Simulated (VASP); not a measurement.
# Structure of MgMnGe

MgMnGe (space group P4/nmm, No. 129); a = 4.013 Å and c = 6.490 Å. This is the relaxed structure, by r²SCAN in VASP.

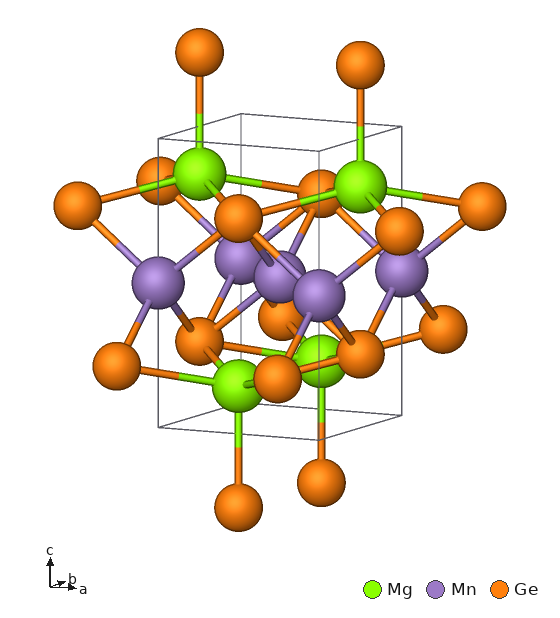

Thin lines mark the conventional cell. Atoms beyond the cell are drawn where they complete the neighbours of those inside.

Around each Mg lie five Ge, at the corners of a distorted square pyramid, one at 2.73 Å and four at 2.90 Å. Around each Mn lie four Ge, at the corners of a tetrahedron, 2.56 Å away. The MgGe₅ square pyramids share edges and corners with one another. The MnGe₄ tetrahedra share edges and corners with one another. Each Ge is bound to five Mg and four Mn. Taken together, the bonds run through the whole crystal in three dimensions.

The conventional cell holds 2 formula units in 104.5 Å³, which makes a density of 4.83 g/cm³. The relaxed cell's volume is 1.2 % larger than the measured one.

The run (VASP, cell relaxation, r2SCAN, spin-polarised, MgMnGe, 6 atoms, k-mesh 6×6×4, cutoff 520 eV) took 25 min on 2 MPI ranks of Intel Xeon 6975P-C (Granite Rapids), shared host.
